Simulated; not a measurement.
## AlP: B_T against temperature, fitted and tested on a withheld row

The database entry behind the starting cell differs from later determinations by our own check (0.1 to 0.3 % short, probably kX units), so it need not match the best structure at ambient conditions.

System: AlP, 1 Al and 1 P in the cell, space group F-43m. Cell as run: a = 3.842, b = 3.842, c = 3.842 Å, angles 60.0, 60.0, 60.0°, 2 atoms. From the study “Quasi-harmonic thermodynamics of AlP (F-43m)”.

Method: DFT LDA, scalar-relativistic, plane waves, PAW. Settings shared by all rows: cutoff 487.2 eV, 8×8×8 k-mesh, fixed occupations, menu sort level, 2×2×2 q-mesh. The program's warnings: phonon interpolation lacks quadrupole term and thermal expansion settings.

Quasi-harmonic; a, b, c are the run's own cell vectors.

The table, with one value held back:

| temperature (K) | B_T (GPa) |
| --- | --- |
| 0 | 88.60 |
| 50 | 88.55 |
| 100 | 88.34 |
| 150 | 87.99 |
| 200 | 87.56 |
| 250 | 87.08 |
| 298.15 | 86.59 |
| 300 | 86.57 |
| 350 | ? |
| 400 | 85.54 |
| 450 | 85.01 |
| 500 | 84.48 |
| 550 | 83.96 |
| 600 | 83.43 |
| 650 | 82.90 |
| 700 | 82.38 |
| 750 | 81.85 |
| 800 | 81.33 |

Q: Fit the rows given and predict the B_T at temperature = 350 K.

**Law.** Once most modes are excited, both the growth of the volume and the vibrations' own part of the curvature go almost in proportion to T, so B_T is close to a straight line. Only rows from 300 K up are used. In symbols, B_T = c0 + c1 τ, τ = T/100 K, with B_T in GPa.

**Fit.** Least squares on 10 rows: the means are 5.7 for τ and 83.745 for the value; the sums about the means are Sxx = 23.1 and Sxy = -24.265. So c1 = Sxy/Sxx = -1.0504 and c0 = 83.745 − c1 × 5.7 = 89.7325.

| temperature (K) | τ | computed | fit | computed − fit |
| --- | --- | --- | --- | --- |
| 300 | 3 | 86.57 | 86.581 | -0.011 |
| 400 | 4 | 85.54 | 85.531 | 0.009 |
| 450 | 4.5 | 85.01 | 85.006 | 0.004 |
| 500 | 5 | 84.48 | 84.481 | -0.001 |
| 550 | 5.5 | 83.96 | 83.955 | 0.005 |
| 600 | 6 | 83.43 | 83.430 | 0.000 |
| 650 | 6.5 | 82.90 | 82.905 | -0.005 |
| 700 | 7 | 82.38 | 82.380 | 0.000 |
| 750 | 7.5 | 81.85 | 81.855 | -0.005 |
| 800 | 8 | 81.33 | 81.329 | 0.001 |

The modulus falls by 1.05 GPa for each 100 K, 1.2 % of its value at 300 K.

**Prediction.** At temperature = 350 K, τ = 3.5, so the law predicts 86.056 GPa. The computed value is 86.06 GPa, within one unit of its last digit of the prediction. The row lies between fitted rows, so this is an interpolation. The miss is of the size of the rounding of the printed values.

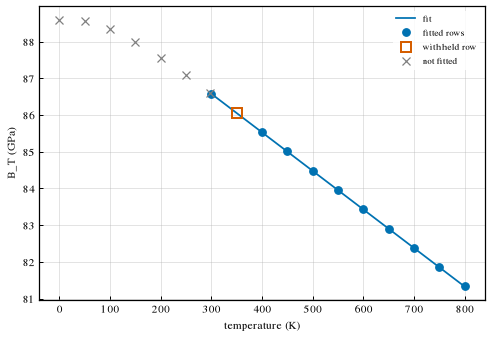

The rows, the fitted law and the withheld row.

The run (DFPT phonons and thermal expansion, LDA, AlP, 2 atoms, k-mesh 8×8×8, cutoff 487.2 eV, q-mesh 2×2×2) took 40 s on 4 threads of Arm Neoverse V2, shared host.

[Hosts, paths, dates, database ids (printed as entryN), source tags and the programs' standing remarks are cut or masked in the printed files.]

[A step with changed settings may run another functional than the one named; its input shows which.]

[Pressures of single members of a volume series are the stress at the run's cutoff; with an incomplete basis they can lie off −dE/dV of the same runs, and they are not shown converged.]
